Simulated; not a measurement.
# YbMn₂Sb₂: single-point calculation (part 1 of 2)

System: YbMn₂Sb₂ (P-3m1, 5 atoms in the cell).
Method: DFT PBE+U, spin-orbit coupling, plane waves, PAW, Ueff = 6 eV on Yb f.

The structure derives from an entry of the Crystallography Open Database. Figures and captions count atoms from 1; the log counts them from 0 in places.

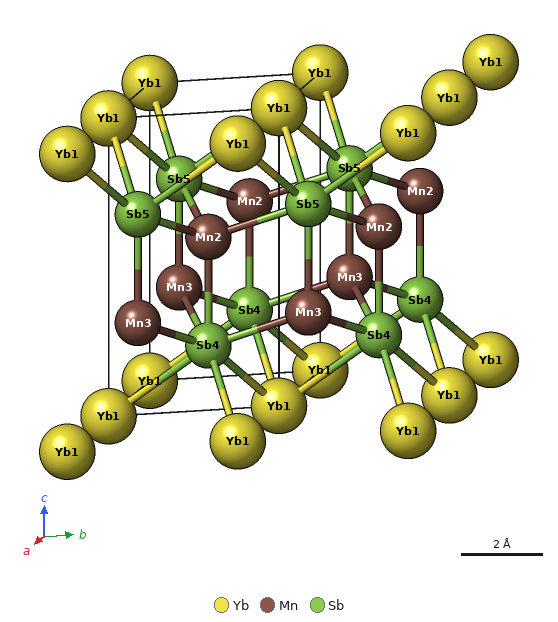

*The structure as given in the input (ball-and-stick view of the cell of the calculation, repeated 2 × 2 × 1, seen slightly off an axis; atoms are numbered from 1 in the order of the input). An atom can appear more than once, as a periodic image.*

Near neighbours in the periodic cell (some may lie outside the picture): Yb has 6 Sb at 3.21 Å; Mn has 4 Sb at 2.74 to 2.77 Å; Sb has 4 Mn at 2.74 to 2.77 Å and 3 Yb at 3.21 Å.

Key numbers

| quantity | value |
| --- | --- |
| outcome | converged |
| space group (tolerance 0.01 Å) | P-3m1 (164) |
| electrons treated | 84 |
| free energy | −34583.0910 eV |
| Fermi energy | 10.625 eV |
| gap on the k-point mesh | none (metallic) |
| net moment of the cell | 8.34 μB |
| integrated absolute moment | 8.66 μB |
| pressure | −0.80 GPa |
| largest force (length of the vector) | 0.097 eV/Å |
| hardware | 8 threads of Intel Xeon @ 2.50GHz (Skylake/Cascade Lake), 189 GiB of memory available, shared host |
| wall time | 38 s (CPU time 3.6 min) |
| peak memory | 2.2 GiB |

The input
```yaml
crystal:
  lattice:
    - [4.4441707292, 0.0, 0.0]
    - [-2.2220853646, 3.8487647503, 0.0]
    - [0.0, 0.0, 7.6023893567]
  atoms:
    - { symbol: Yb, position: [0.0, 0.0, 0.0] }
    - { symbol: Mn, position: [0.3333333333, 0.6666666667, 0.6185262573], spin: 3.5, spin_axis: [0.0, 0.0, 1.0] }
    - { symbol: Mn, position: [0.6666666667, 0.3333333333, 0.3814737427], spin: 3.5, spin_axis: [0.0, 0.0, 1.0] }
    - { symbol: Sb, position: [0.3333333333, 0.6666666667, 0.2542096109] }
    - { symbol: Sb, position: [0.6666666667, 0.3333333333, 0.7457903891] }
basis:
  ecutwfc: 420
  ecutrho_ratio: 4
kpoints:
  mp_grid: { grid: [4, 4, 2] }
hamiltonian:
  xc: pbe
  hubbard: { sites: [{ species: Yb, l: f, u_eff: 6.0 }] }
scf:
  occupations: { method: gaussian, width: 0.05 }
  convergence: { dr2_threshold: 1.0e-10 }
output:
  forces: true
  stress: true
  eigenvalues: true
  populations: true
  hubbard: { sites: [{ species: Yb, l: f }, { species: Mn, l: d }] }
magnetization:
  noncollinear: true
  spin_orbit: true
```

Command:
```bash
dft run input.yaml --threads 8 --pin off --max-ram 22528MiB --backend cpu --events-out ev --progress --plain --runs-dir out
```

Output
```
Yb: projections on atomic orbitals take those of the free atom [Kr 4d10] 4f14 5s2 5p6 5d0 6s2, of charge +0.00 (hamiltonian.pseudopotentials.projection_atoms); the dataset's partial waves leave at most 1.3e-4 of an orbital's norm unspanned inside its sphere
Mn: projections on atomic orbitals take those of the free atom [Ne] 3s2 3p6 3d5 4s2, of charge +0.00 (hamiltonian.pseudopotentials.projection_atoms); the dataset's partial waves leave at most 9.1e-10 of an orbital's norm unspanned inside its sphere
Sb: projections on atomic orbitals take those of the free atom [Kr] 4d10 5s2 5p3, of charge +0.00 (hamiltonian.pseudopotentials.projection_atoms); the dataset's partial waves leave at most 2.5e-7 of an orbital's norm unspanned inside its sphere
Engine: dft, x86_64-unknown-linux-gnu
Pseudopotentials: kind: paw_fr
Pseudopotential: Yb, paw_fr, valence charge 24, recommended cutoff 420 eV (normal), Yb.paw#standard-fr
Pseudopotential: Mn, paw_fr, valence charge 15, recommended cutoff 420 eV (normal), Mn.paw#standard-fr
Pseudopotential: Sb, paw_fr, valence charge 15, recommended cutoff 420 eV (normal), Sb.paw#standard-fr
Functional definition: PBE
  parameter kappa = 0.804
  parameter beta = 0.06672455060314922
  exchange = pbe_x(kappa = kappa, mu = beta*pi^2/3)
  correlation = pbe_c(beta = beta)
Crystal: 5 atoms, lattice volume = 130.036 Å³
Basis set: ecut = 420 eV, 2575 PW (Γ), exchange–correlation on 60×60×108 points (8 copies of the dense FFT grid, shifted against one another)
Bands: 102, of which v1, the nominal top of the filled ones, is band 84 counted from 1 (83 counted from 0)
Symmetry: 6 space group operations + 6 with time reversal
Magnetic group: BNS 164.89 (UNI 1319), of the structure as read, at distance tolerance 5.1e-5 Å
k-points: 8 of 32
Projection manifold: j_resolved (fully-relativistic pseudo-atomic orbitals)
Non-local potential: Yb, projectors of the file, l = 0: 3, l = 1: 4, l = 2: 4, l = 3: 6
Non-local potential: Mn, projectors of the file, l = 0: 3, l = 1: 4, l = 2: 6, l = 3: 2
Non-local potential: Sb, projectors of the file, l = 0: 2, l = 1: 4, l = 2: 4, l = 3: 4
PAW form: soft (Blöchl's): semilocal exchange-correlation on the pseudo side does not see the compensation charge
PAW one-centre angular grid: Yb, 590 points (default); XC on 64 Gauss nodes
PAW one-centre angular grid: Mn, 590 points (default); XC on 64 Gauss nodes
PAW one-centre angular grid: Sb, 590 points (default); XC on 96 Gauss nodes
Initial density: superposition of atomic densities (chi_scale 0.1, normalization cell)
Starting moments: Σ|m| = 7 μB on 2 of 5 sites
Initial wavefunctions: pseudopotential atomic-orbital guess
Functional: x = pbe(κ = 0.804, μ = 0.2195149727645171), c = pbe(β = 0.06672455060314922)
SCF iter   1: F=—  HF=-34583.180715 eV  |F-HF|=—  |Δ(HF+E_count)|=         —  Δρ=6.65e-2  dr2=8.01e0  dr2_m=1.19e-1  ethr=3.10e-3  |M|=6.74e0 ∫|m|=7.10e0 μB  |m|>n=0.0e0 m-floor=0.0e0 τ_xc=2.5e-15 mc-row=0.0e0  β_m=1.00  ⟨swp⟩=8.6  Hψ=4388  notcnv=0  defer=4
preconditioner: auto → Kerker (q_TF=auto, 2.537 Å⁻¹)  [metal: Δε(μ)=0.033 eV  Ē_g=6.725 eV  σ=0.050 eV  W_gap=0.34  n_scr=36 (ndim 8)  ℏωp=21.6 eV  f_vac=0.007  D(μ)=11.03/eV (n_scr^D=134)]
spin=Noncollinear: Kerker preconditioning applied to the charge; magnetization (m_x, m_y, m_z) channels mix plain (no charge-response kernel on spin).
SCF iter   2: F=—  HF=-34582.995459 eV  |F-HF|=—  |Δ(HF+E_count)|=   1.85e-1  Δρ=2.47e-2  dr2=5.59e-1  dr2_m=1.82e-1  ethr=3.10e-3  |M|=7.38e0 ∫|m|=7.77e0 μB  |m|>n=0.0e0 m-floor=0.0e0 τ_xc=1.6e-3 mc-row=0.0e0  β_m=1.00  ⟨swp⟩=3.9  Hψ=1379  notcnv=0  defer=79
SCF iter   3: F=—  HF=-34582.925911 eV  |F-HF|=—  |Δ(HF+E_count)|=   6.95e-2  Δρ=1.39e-2  dr2=3.97e-1  dr2_m=1.73e-2  ethr=6.65e-4  |M|=7.55e0 ∫|m|=7.98e0 μB  |m|>n=0.0e0 m-floor=0.0e0 τ_xc=3.2e-3 mc-row=0.0e0  β_m=1.00  ⟨swp⟩=3.2  Hψ=1688  notcnv=0  defer=76
SCF iter   4: F=—  HF=-34582.946235 eV  |F-HF|=—  |Δ(HF+E_count)|=   2.03e-2  Δρ=1.42e-2  dr2=6.71e-2  dr2_m=6.02e-2  ethr=4.73e-4  |M|=7.91e0 ∫|m|=8.27e0 μB  |m|>n=0.0e0 m-floor=0.0e0 τ_xc=4.4e-3 mc-row=0.0e0  β_m=1.00  ⟨swp⟩=3.1  Hψ=1473  notcnv=0  defer=81
SCF iter   5: F=—  HF=-34582.966830 eV  |F-HF|=—  |Δ(HF+E_count)|=   2.06e-2  Δρ=7.29e-3  dr2=7.08e-2  dr2_m=1.59e-2  ethr=7.99e-5  |M|=8.14e0 ∫|m|=8.46e0 μB  |m|>n=0.0e0 m-floor=0.0e0 τ_xc=5.7e-3 mc-row=0.0e0  β_m=1.00  ⟨swp⟩=3.1  Hψ=1628  notcnv=0  defer=85
SCF iter   6: F=—  HF=-34583.007480 eV  |F-HF|=—  |Δ(HF+E_count)|=   4.07e-2  Δρ=5.45e-3  dr2=4.68e-2  dr2_m=1.68e-3  ethr=7.99e-5  |M|=8.22e0 ∫|m|=8.53e0 μB  |m|>n=0.0e0 m-floor=0.0e0 τ_xc=6.8e-3 mc-row=0.0e0  β_m=0.30  ⟨swp⟩=2.4  Hψ=1449  notcnv=0  defer=85
Mixer restart at iter 6: flushing history
spin-set hold released at iteration 6 (site moments contracting): the magnetisation degrees of freedom join the quasi-Newton model from the next iteration; the mixer history was flushed
SCF iter   7: F=—  HF=-34583.044308 eV  |F-HF|=—  |Δ(HF+E_count)|=   3.68e-2  Δρ=3.01e-3  dr2=5.84e-3  dr2_m=2.72e-3  ethr=5.57e-5  |M|=8.22e0 ∫|m|=8.53e0 μB  |m|>n=0.0e0 m-floor=0.0e0 τ_xc=7.4e-3 mc-row=0.0e0  β_m=0.55  ⟨swp⟩=2.1  Hψ=1173  notcnv=0  defer=80
SCF iter   8: F=—  HF=-34583.087484 eV  |F-HF|=—  |Δ(HF+E_count)|=   4.32e-2  Δρ=3.63e-3  dr2=2.36e-2  dr2_m=3.15e-3  ethr=6.95e-6  |M|=8.29e0 ∫|m|=8.59e0 μB  |m|>n=0.0e0 m-floor=0.0e0 τ_xc=8.9e-3 mc-row=0.0e0  β_m=0.59  ⟨swp⟩=2.9  Hψ=1712  notcnv=0  defer=80
SCF iter   9: F=—  HF=-34583.090942 eV  |F-HF|=—  |Δ(HF+E_count)|=   3.46e-3  Δρ=2.29e-3  dr2=7.79e-3  dr2_m=1.56e-3  ethr=6.95e-6  |M|=8.33e0 ∫|m|=8.64e0 μB  |m|>n=0.0e0 m-floor=0.0e0 τ_xc=1.1e-2 mc-row=0.0e0  β_m=0.67  ⟨swp⟩=3.0  Hψ=1635  notcnv=0  defer=80
SCF iter  10: F=—  HF=-34583.091440 eV  |F-HF|=—  |Δ(HF+E_count)|=   4.98e-4  Δρ=1.22e-3  dr2=1.78e-3  dr2_m=2.72e-4  ethr=6.95e-6  |M|=8.32e0 ∫|m|=8.63e0 μB  |m|>n=0.0e0 m-floor=0.0e0 τ_xc=1.1e-2 mc-row=0.0e0  β_m=0.63  ⟨swp⟩=3.0  Hψ=1532  notcnv=0  defer=80
SCF iter  11: F=—  HF=-34583.090813 eV  |F-HF|=—  |Δ(HF+E_count)|=   6.27e-4  Δρ=5.07e-4  dr2=6.80e-4  dr2_m=7.08e-5  ethr=2.12e-6  |M|=8.34e0 ∫|m|=8.64e0 μB  |m|>n=0.0e0 m-floor=0.0e0 τ_xc=1.2e-2 mc-row=0.0e0  β_m=0.72  ⟨swp⟩=2.0  Hψ=1314  notcnv=0  defer=80
SCF iter  12: F=—  HF=-34583.090807 eV  |F-HF|=—  |Δ(HF+E_count)|=   5.89e-6  Δρ=1.74e-4  dr2=7.59e-5  dr2_m=2.60e-6  ethr=8.09e-7  |M|=8.34e0 ∫|m|=8.64e0 μB  |m|>n=0.0e0 m-floor=0.0e0 τ_xc=1.2e-2 mc-row=0.0e0  β_m=0.81  ⟨swp⟩=2.0  Hψ=1260  notcnv=0  defer=80
SCF iter  13: F=—  HF=-34583.090812 eV  |F-HF|=—  |Δ(HF+E_count)|=   5.39e-6  Δρ=5.24e-5  dr2=7.66e-6  dr2_m=1.51e-7  ethr=9.03e-8  |M|=8.34e0 ∫|m|=8.64e0 μB  |m|>n=0.0e0 m-floor=0.0e0 τ_xc=1.3e-2 mc-row=0.0e0  β_m=0.81  ⟨swp⟩=2.0  Hψ=1264  notcnv=0  defer=80
SCF iter  14: F=—  HF=-34583.090969 eV  |F-HF|=—  |Δ(HF+E_count)|=   1.56e-4  Δρ=2.86e-5  dr2=1.99e-6  dr2_m=4.38e-9  ethr=9.12e-9  |M|=8.34e0 ∫|m|=8.64e0 μB  |m|>n=0.0e0 m-floor=0.0e0 τ_xc=1.3e-2 mc-row=0.0e0  β_m=0.90  ⟨swp⟩=2.0  Hψ=1377  notcnv=0  defer=80
SCF iter  15: F=—  HF=-34583.090969 eV  |F-HF|=—  |Δ(HF+E_count)|=   3.67e-8  Δρ=1.48e-5  dr2=3.90e-7  dr2_m=5.05e-8  ethr=2.37e-9  |M|=8.34e0 ∫|m|=8.64e0 μB  |m|>n=0.0e0 m-floor=0.0e0 τ_xc=1.3e-2 mc-row=0.0e0  β_m=0.90  ⟨swp⟩=2.0  Hψ=1385  notcnv=0  defer=80
SCF iter  16: F=—  HF=-34583.090969 eV  |F-HF|=—  |Δ(HF+E_count)|=   1.56e-9  Δρ=6.71e-6  dr2=1.16e-7  dr2_m=1.68e-9  ethr=4.64e-10  |M|=8.34e0 ∫|m|=8.64e0 μB  |m|>n=0.0e0 m-floor=0.0e0 τ_xc=1.3e-2 mc-row=0.0e0  β_m=0.88  ⟨swp⟩=2.0  Hψ=1395  notcnv=0  defer=80
SCF iter  17: F=—  HF=-34583.090969 eV  |F-HF|=—  |Δ(HF+E_count)|=   5.48e-9  Δρ=2.71e-6  dr2=1.97e-8  dr2_m=1.13e-9  ethr=1.38e-10  |M|=8.34e0 ∫|m|=8.64e0 μB  |m|>n=0.0e0 m-floor=0.0e0 τ_xc=1.3e-2 mc-row=0.0e0  β_m=0.94  ⟨swp⟩=2.0  Hψ=1175  notcnv=0  defer=80
SCF iter  18: F=—  HF=-34583.090969 eV  |F-HF|=—  |Δ(HF+E_count)|=   6.58e-9  Δρ=1.54e-6  dr2=4.30e-9  dr2_m=2.15e-11  ethr=2.35e-11  |M|=8.34e0 ∫|m|=8.64e0 μB  |m|>n=0.0e0 m-floor=0.0e0 τ_xc=1.3e-2 mc-row=0.0e0  β_m=0.82  ⟨swp⟩=2.0  Hψ=1351  notcnv=0  defer=80
SCF iter  19: F=—  HF=-34583.090969 eV  |F-HF|=—  |Δ(HF+E_count)|=   1.04e-9  Δρ=1.84e-6  dr2=4.01e-9  dr2_m=4.67e-11  ethr=5.12e-12  |M|=8.34e0 ∫|m|=8.64e0 μB  |m|>n=0.0e0 m-floor=0.0e0 τ_xc=1.3e-2 mc-row=0.0e0  β_m=0.62  ⟨swp⟩=3.0  Hψ=1557  notcnv=0  defer=80
SCF iter  20: F=—  HF=-34583.090969 eV  |F-HF|=—  |Δ(HF+E_count)|=   1.46e-9  Δρ=9.27e-7  dr2=1.35e-9  dr2_m=2.19e-11  ethr=4.78e-12  |M|=8.34e0 ∫|m|=8.64e0 μB  |m|>n=0.0e0 m-floor=0.0e0 τ_xc=1.3e-2 mc-row=0.0e0  β_m=0.78  ⟨swp⟩=2.0  Hψ=937  notcnv=0  defer=80
SCF iter  21: F=-34583.090969 eV  HF=-34583.090969 eV  |F-HF|=7.28e-11  |Δ(HF+E_count)|=  1.75e-10  Δρ=1.67e-7  dr2=6.95e-11  dr2_m=1.66e-12  ethr=1.00e-12  |M|=8.34e0 ∫|m|=8.64e0 μB  |m|>n=0.0e0 m-floor=0.0e0 τ_xc=1.3e-2 mc-row=0.0e0  ⟨swp⟩=12.9  Hψ=5325  notcnv=0
SCF 1 converged in 21 iterations: F = -34583.090969 eV  dr2 = 6.95e-11
  greatest PAW one-centre occupation: 1.000 electrons in one spin orbital (limit 2), on the Mn atom at site 1 (counted from 0), in its partial waves of l = 1
```

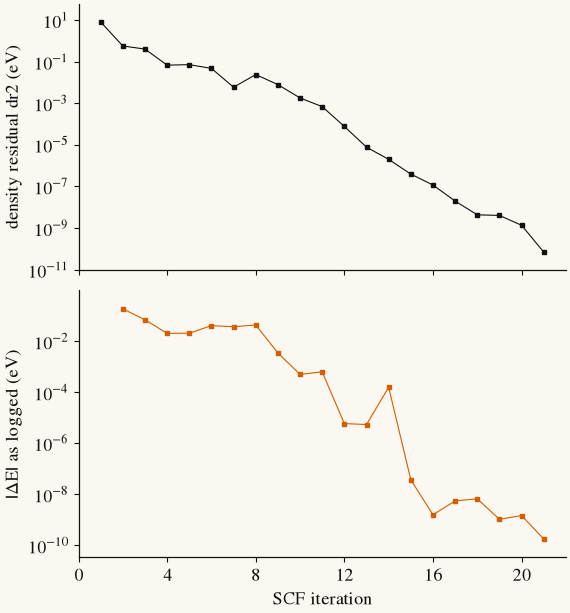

*Convergence of the self-consistent field: density residual dr2 and size of the energy change against the SCF iteration.*

The residual comes down, with one marked jump up, by a factor of about 4, at step 8.

```
SCF converged after 21 iterations
Magnetization: |M| = 8.3408 μB,  M = (+0.0000, +0.0000, +8.3408) μB
Absolute magnetization: 8.6591 μB (∫|m|, with the PAW one-centre terms)
  site 0: m = (+0.0000, +0.0000, +0.0418) μB, |m| = 0.0418 μB  (R = 1.33 Å)
  site 1: m = (+0.0000, +0.0000, +3.8773) μB, |m| = 3.8773 μB  (R = 1.13 Å)
  site 2: m = (+0.0000, +0.0000, +3.8773) μB, |m| = 3.8773 μB  (R = 1.13 Å)
  site 3: m = (-0.0000, -0.0000, -0.0431) μB, |m| = 0.0431 μB  (R = 1.13 Å)
  site 4: m = (-0.0000, -0.0000, -0.0431) μB, |m| = 0.0431 μB  (R = 1.13 Å)
Free energy (F): -34583.090969 eV
Harris-Foulkes:  -34583.090969 eV  (|F-HF|=7.28e-11)
Internal energy: -34583.080945 eV  (E = F + TS)
E sigma→0 (E₀):  -34583.085957 eV
Entropy (-TS):   -0.010024 eV (-2.005 meV/atom)
Fermi energy:    10.625188 eV
--- Per-component energies (eV) ---
  E_band       = -940.380235
  E_kinetic    = 1368.804402
  E_local      = -14219.147519  (includes V_loc(G=0)·N_el)
  E_nonlocal   = 1790.749649
  E_hartree    = 6173.393072
  E_xc         = -661.451259
  E_vxc        = -678.719150  (∫ρ·V_xc dr)
  E_hubbard    = 0.152785  (on-site DFT+U / exact-exchange correction)
  E_vhub       = -41.540809  (the Hubbard potential's part of the band-sum identity)
  E_paw        = -19149.084456  (= ΣΔE_a)
  E_vpaw       = -1507.312213  (= ΣTr[D̂ρ^β])
  E_aug_tail   = -0.000019  (compensation charges beyond the density's cutoff)
  E_ewald      = -9886.497601
  E_smearing   = -0.010024  (= −TS)
  E_closure    = -0.000000  (closes the sum)
  Σ components = -34583.090969   (vs F -34583.090969, Δ=0.00e0)
--- Hubbard shell moments (per corrected site; Tr N, ν in electrons; μ in μ_B) ---
  shell 0: Tr N=13.9488  μ_S=(+0.0000, +0.0000, -0.0018)  μ_L=(+0.0000, +0.0000, -0.0025)  μ=(+0.0000, +0.0000, -0.0043)  ν=0.0054 along (-0.000, +0.000, -1.000)
```
